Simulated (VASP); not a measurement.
## Single-point calculation, with input and output: PbS

System: PbS (4 atoms in the cell).
Method: DFT, PBE, plane waves, PAW (VASP 6.6.1).

The structure derives from an entry of the Crystallography Open Database. The geometry comes from this level: r2scan-rvv10 (a point of a series of strains).

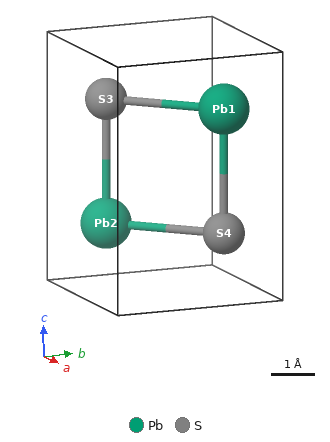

The structure as given in the input (ball-and-stick view of the cell of the calculation, seen slightly off an axis; atoms are numbered from 1 in the order of the input). An atom can appear more than once, as a periodic image. Near neighbours in the periodic cell (some may lie outside the picture): Pb has 6 S at 2.97 to 2.98 Å; S has 6 Pb at 2.97 to 2.98 Å.

**INCAR**
```
ENCUT = 520.000000
SIGMA = 0.020000
EDIFF = 1.00e-07
GGA = PE
PREC = Accurate
IBRION = -1
ISIF = 2
ISMEAR = -1
NBANDS = 28
NELM = 120
NSW = 0
LASPH = .TRUE.
LCHARG = .FALSE.
LWAVE = .FALSE.
LREAL = .FALSE.
```

**KPOINTS**
```
KPOINTS created by Atomic Simulation Environment
0
Gamma
6 6 4
0 0 0
```

**KPOINTS_OPT**
```
special points
7
Reciprocal
0.0000000000 0.0000000000 0.0000000000 1
0.0000000000 0.0000000000 0.5000000000 1
-0.4998273751 0.4998273751 0.5000000000 1
-0.5000000000 0.5000000000 0.0000000000 1
-0.5000000000 0.0000000000 0.5000000000 1
-0.5000000000 0.0000000000 0.0000000000 1
0.0000000000 0.5000000000 0.5000000000 1
```

**POSCAR**
```
Pb S
 1.0000000000000000
     2.9546766125476815   -2.9689065327593900    0.2885572983169601
     2.9546766125476815    2.9689065327593900    0.2885572983169601
    -0.5836033582193911   -0.0000000000000000    5.9261748062951183
 Pb  S
   2   2
Cartesian
  3.9942214175087254 -0.0000000000000002  4.8774718226935265
  1.3315284493672470 -0.0000000000000000  1.6258175802355126
  1.0400658784331471  0.0000000000000000  4.5891190285349053
  4.2856839884428242  0.0000000000000000  1.9141703743941330
```

Machine: 1 CPU thread, shared host.

Launched with:
```bash
mpirun -np 1 vasp_std
```

**OSZICAR**
```
N       E                     dE             d eps       ncg     rms          rms(c)
DAV:   1     0.420690094601E+03    0.42069E+03   -0.18968E+04  2632   0.154E+03
DAV:   2     0.296527667150E+02   -0.39104E+03   -0.37931E+03  2672   0.404E+02
DAV:   3    -0.162383023594E+02   -0.45891E+02   -0.44643E+02  3416   0.154E+02
DAV:   4    -0.183984890058E+02   -0.21602E+01   -0.21500E+01  3120   0.347E+01
DAV:   5    -0.184843526098E+02   -0.85864E-01   -0.85843E-01  3468   0.725E+00    0.646E+00
DAV:   6    -0.174909029011E+02    0.99345E+00   -0.23973E+00  3668   0.964E+00    0.415E+00
DAV:   7    -0.175022610178E+02   -0.11358E-01   -0.42182E-01  2872   0.265E+00    0.272E+00
DAV:   8    -0.175144468798E+02   -0.12186E-01   -0.73838E-02  3236   0.235E+00    0.129E+00
DAV:   9    -0.175079071139E+02    0.65398E-02   -0.18665E-02  3612   0.116E+00    0.219E-01
DAV:  10    -0.175083450577E+02   -0.43794E-03   -0.24115E-03  3216   0.232E-01    0.939E-02
DAV:  11    -0.175083715791E+02   -0.26521E-04   -0.13226E-04  3088   0.901E-02    0.290E-02
DAV:  12    -0.175083724833E+02   -0.90412E-06   -0.93382E-06  3600   0.228E-02    0.396E-03
DAV:  13    -0.175083716114E+02    0.87185E-06   -0.35543E-06  3484   0.122E-02    0.169E-03
DAV:  14    -0.175083715473E+02    0.64095E-07   -0.33222E-07  2560   0.336E-03
   1 F= -.17508372E+02 E0= -.17508371E+02  d E =-.154265E-05
       N       E                     dE             ncg
DAV:   1     0.559805186804E+04   -0.51377E+04      392
DAV:   2     0.288386866911E+04   -0.27142E+04      400
DAV:   3     0.258278141917E+04   -0.30109E+03      496
DAV:   4     0.256801803035E+04   -0.14763E+02      476
DAV:   5     0.256751329524E+04   -0.50474E+00      516
DAV:   6     0.256749595817E+04   -0.17337E-01      500
DAV:   7     0.256749522896E+04   -0.72921E-03      568
DAV:   8     0.256749522433E+04   -0.46293E-05      504
DAV:   9     0.256749522420E+04   -0.13011E-06      400
DAV:  10     0.256749522419E+04   -0.85861E-08      264
```

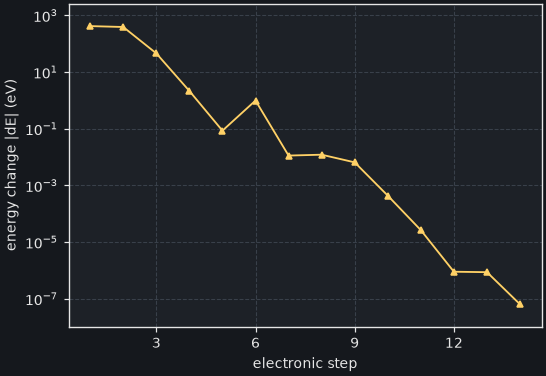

Convergence of the self-consistent field: energy change |dE| against the electronic step. It takes 14 electronic steps. The density is held fixed in the first few steps, and dE rises again when its update begins.

**Parts of OUTCAR**
```
k-points           NKPTS =     47   k-points in BZ     NKDIM =     47   number of bands    NBANDS=     28

   NELECT =      40.0000    total number of electrons

   dimension x,y,z NGX =    32 NGY =   32 NGZ =   48
   dimension x,y,z NGXF=    64 NGYF=   64 NGZF=   96

  energy-cutoff  :      520.00
  volume of cell :      104.97
      direct lattice vectors                 reciprocal lattice vectors
     2.954676613 -2.968906533  0.288557298     0.167611244 -0.168412173  0.016506176
     2.954676613  2.968906533  0.288557298     0.167611244  0.168412173  0.016506176
    -0.583603358  0.000000000  5.926174806    -0.016322653  0.000000000  0.167135476

 k-points in reciprocal lattice and weights: KPOINTS created by Atomic Simulation Env
   0.00000000  0.00000000  0.00000000       0.007
   0.16666667  0.00000000  0.00000000       0.028
   0.33333333  0.00000000 -0.00000000       0.028
   0.50000000 -0.00000000 -0.00000000       0.014
   0.16666667  0.16666667  0.00000000       0.014
   0.33333333  0.16666667 -0.00000000       0.028
   0.50000000  0.16666667 -0.00000000       0.028
  -0.33333333  0.16666667  0.00000000       0.028
  -0.16666667  0.16666667  0.00000000       0.014
   0.33333333  0.33333333 -0.00000000       0.014
   0.50000000  0.33333333 -0.00000000       0.028
  -0.33333333  0.33333333  0.00000000       0.014
   0.50000000  0.50000000 -0.00000000       0.007
  -0.00000000 -0.00000000  0.25000000       0.014
   0.16666667 -0.00000000  0.25000000       0.028
   0.33333333 -0.00000000  0.25000000       0.028
   0.50000000 -0.00000000  0.25000000       0.028
  -0.33333333 -0.00000000  0.25000000       0.028
  -0.16666667 -0.00000000  0.25000000       0.028
   0.16666667  0.16666667  0.25000000       0.014
   0.33333333  0.16666667  0.25000000       0.028
   0.50000000  0.16666667  0.25000000       0.028
  -0.33333333  0.16666667  0.25000000       0.028
  -0.16666667  0.16666667  0.25000000       0.028
   0.33333333  0.33333333  0.25000000       0.014
   0.50000000  0.33333333  0.25000000       0.028
  -0.33333333  0.33333333  0.25000000       0.028
  -0.16666667  0.33333333  0.25000000       0.028
   0.50000000  0.50000000  0.25000000       0.014
  -0.33333333  0.50000000  0.25000000       0.028
  -0.16666667  0.50000000  0.25000000       0.028
  -0.33333333 -0.33333333  0.25000000       0.014
  -0.16666667 -0.33333333  0.25000000       0.028
  -0.16666667 -0.16666667  0.25000000       0.014
  -0.00000000 -0.00000000  0.50000000       0.007
   0.16666667 -0.00000000  0.50000000       0.028
   0.33333333 -0.00000000  0.50000000       0.028
   0.50000000  0.00000000  0.50000000       0.014
   0.16666667  0.16666667  0.50000000       0.014
   0.33333333  0.16666667  0.50000000       0.028
   0.50000000  0.16666667  0.50000000       0.028
  -0.33333333  0.16666667  0.50000000       0.028
  -0.16666667  0.16666667  0.50000000       0.014
   0.33333333  0.33333333  0.50000000       0.014
   0.50000000  0.33333333  0.50000000       0.028
  -0.33333333  0.33333333  0.50000000       0.014
   0.50000000  0.50000000  0.50000000       0.007

 E-fermi :   5.9312

 k-point     1 :       0.0000    0.0000    0.0000
  band No.  band energies     occupation
      1     -11.2037      2.00000
      2     -11.0923      2.00000
      3     -11.0703      2.00000
      4     -11.0703      2.00000
      5     -11.0677      2.00000
      6     -11.0550      2.00000
      7     -11.0506      2.00000
      8     -11.0257      2.00000
      9     -11.0111      2.00000
     10     -11.0111      2.00000
     11      -7.7988      2.00000
     12      -6.1617      2.00000
     13      -1.4396      2.00000
     14      -0.3026      2.00000
     15       0.6018      2.00000
     16       2.3450      2.00000
     17       2.3456      2.00000
     18       3.5929      2.00000
     19       3.5938      2.00000
     20       3.6168      2.00000
     21       9.6415      0.00000
     22      10.8954      0.00000
     23      10.9609      0.00000
     24      10.9623      0.00000
     25      11.2782      0.00000
     26      11.4166      0.00000
     27      11.4180      0.00000
     28      12.4820      0.00000

 k-point     2 :       0.1667    0.0000    0.0000
  band No.  band energies     occupation
      1     -11.1848      2.00000
      2     -11.0819      2.00000
      3     -11.0702      2.00000
      4     -11.0659      2.00000
      5     -11.0644      2.00000
      6     -11.0562      2.00000
      7     -11.0515      2.00000
      8     -11.0347      2.00000
      9     -11.0192      2.00000
     10     -11.0147      2.00000
     11      -7.6420      2.00000
     12      -6.1497      2.00000
     13      -1.8712      2.00000
     14      -0.8065      2.00000
     15       0.7909      2.00000
     16       2.5738      2.00000
     17       2.8234      2.00000
     18       3.4286      2.00000
     19       3.7493      2.00000
     20       4.0859      2.00000
     21       9.4458      0.00000
     22       9.5642      0.00000
     23       9.8726      0.00000
     24      10.4179      0.00000
     25      10.5972      0.00000
     26      11.0292      0.00000
     27      11.4046      0.00000
     28      12.5502      0.00000

 k-point     3 :       0.3333    0.0000   -0.0000
  band No.  band energies     occupation
      1     -11.1421      2.00000
      2     -11.0747      2.00000
      3     -11.0672      2.00000
      4     -11.0660      2.00000
      5     -11.0572      2.00000
      6     -11.0543      2.00000
      7     -11.0538      2.00000
      8     -11.0380      2.00000
      9     -11.0369      2.00000
     10     -11.0247      2.00000
     11      -7.2061      2.00000
     12      -6.2370      2.00000
     13      -2.4709      2.00000
     14      -1.7430      2.00000
     15       1.3232      2.00000
     16       2.8734      2.00000
     17       3.1859      2.00000
     18       3.8344      2.00000
     19       4.0343      2.00000
     20       5.0009      2.00000
     21       7.5593      0.00000
     22       8.4049      0.00000
     23       8.4766      0.00000
     24       9.1595      0.00000
     25       9.9019      0.00000
     26      10.4669      0.00000
     27      12.9919      0.00000
     28      13.1895      0.00000

 k-point     4 :       0.5000   -0.0000   -0.0000
  band No.  band energies     occupation
      1     -11.1011      2.00000
      2     -11.1010      2.00000
      3     -11.0671      2.00000
      4     -11.0671      2.00000
      5     -11.0566      2.00000
      6     -11.0566      2.00000
      7     -11.0392      2.00000
      8     -11.0392      2.00000
      9     -11.0365      2.00000
     10     -11.0365      2.00000
     11      -6.6376      2.00000
     12      -6.6365      2.00000
     13      -2.4388      2.00000
     14      -2.4374      2.00000
     15       2.0857      2.00000
     16       2.0871      2.00000
     17       3.8728      2.00000
     18       3.8739      2.00000
     19       4.9635      2.00000
     20       4.9636      2.00000
     21       7.1838      0.00000
     22       7.1839      0.00000
     23       8.1893      0.00000
     24       8.1909      0.00000
     25       9.9709      0.00000
     26       9.9738      0.00000
     27      14.0570      0.00000
     28      14.0586      0.00000

 k-point     5 :       0.1667    0.1667    0.0000
  band No.  band energies     occupation
      1     -11.1728      2.00000
      2     -11.0765      2.00000
      3     -11.0746      2.00000
      4     -11.0719      2.00000
      5     -11.0561      2.00000
      6     -11.0532      2.00000
      7     -11.0475      2.00000
      8     -11.0422      2.00000
      9     -11.0330      2.00000
     10     -11.0111      2.00000
     11      -7.4836      2.00000
     12      -6.1283      2.00000
     13      -2.0264      2.00000
     14      -1.0613      2.00000
     15       0.9676      2.00000
     16       1.8185      2.00000
     17       3.2566      2.00000
     18       3.2818      2.00000
     19       3.9713      2.00000
     20       4.6656      2.00000
     21       8.1049      0.00000
     22       8.9086      0.00000
     23      10.0203      0.00000
     24      10.5196      0.00000
     25      10.5752      0.00000
     26      10.8134      0.00000
     27      11.1800      0.00000
     28      12.6232      0.00000

 [... the levels of 41 k-points are left out ...]

 k-point    47 :       0.5000    0.5000    0.5000
  band No.  band energies     occupation
      1     -11.1591      2.00000
      2     -11.1591      2.00000
      3     -11.0544      2.00000
      4     -11.0544      2.00000
      5     -11.0544      2.00000
      6     -11.0544      2.00000
      7     -11.0527      2.00000
      8     -11.0527      2.00000
      9     -11.0073      2.00000
     10     -11.0073      2.00000
     11      -6.1064      2.00000
     12      -6.1064      2.00000
     13      -2.1731      2.00000
     14      -2.1731      2.00000
     15       1.3560      2.00000
     16       1.3561      2.00000
     17       1.3564      2.00000
     18       1.3566      2.00000
     19       4.7146      2.00000
     20       4.7146      2.00000
     21       7.9276      0.00000
     22       7.9276      0.00000
     23      10.4204      0.00000
     24      10.4210      0.00000
     25      10.4217      0.00000
     26      10.4223      0.00000
     27      13.8898      0.00000
     28      13.8910      0.00000

  Total        1.1957204      1.1925953      1.2248092      0.0000000      0.0000000      0.0079649
  in kB       18.2504004     18.2027008     18.6943858      0.0000000      0.0000000      0.1215696
  external PRESSURE =      18.3824957 kB  Pullay stress =       0.0000000 kB

 POSITION                                       TOTAL-FORCE (eV/Angst)
 -----------------------------------------------------------------------------------
      3.99422      0.00000      4.87747         0.000283      0.000000      0.000046
      1.33153      0.00000      1.62582        -0.000283      0.000000     -0.000046
      1.04007      0.00000      4.58912        -0.000444      0.000000     -0.000219
      4.28568      0.00000      1.91417         0.000444      0.000000      0.000219
 -----------------------------------------------------------------------------------
    total drift:                                0.000000     -0.000000     -0.000000

  FREE ENERGIE OF THE ION-ELECTRON SYSTEM (eV)
  ---------------------------------------------------
  free  energy   TOTEN  =       -17.5083715473 eV

  energy  without entropy=      -17.5083700047  energy(sigma->0) =      -17.50837078
```

**Summary**

```json
{"quantity": "outcome", "value": "converged"}
{"quantity": "space group (tolerance 0.01 Å)", "value": "I4/mmm (139)"}
{"quantity": "electrons treated", "value": "40"}
{"quantity": "free energy", "value": "−17.5084 eV"}
{"quantity": "Fermi energy", "value": "5.931 eV"}
{"quantity": "band gap", "value": "0.38 eV"}
{"quantity": "pressure", "value": "1.84 GPa"}
{"quantity": "largest force (length of the vector)", "value": "under 0.001 eV/Å"}
{"quantity": "wall time", "value": "96 s"}
{"quantity": "peak memory", "value": "0.32 GiB"}
```

**Notes**

Spin–orbit coupling is left out, which matters for Pb.

Hardware: one MPI rank of Intel Xeon Platinum 8488C. The machine was shared with other jobs.
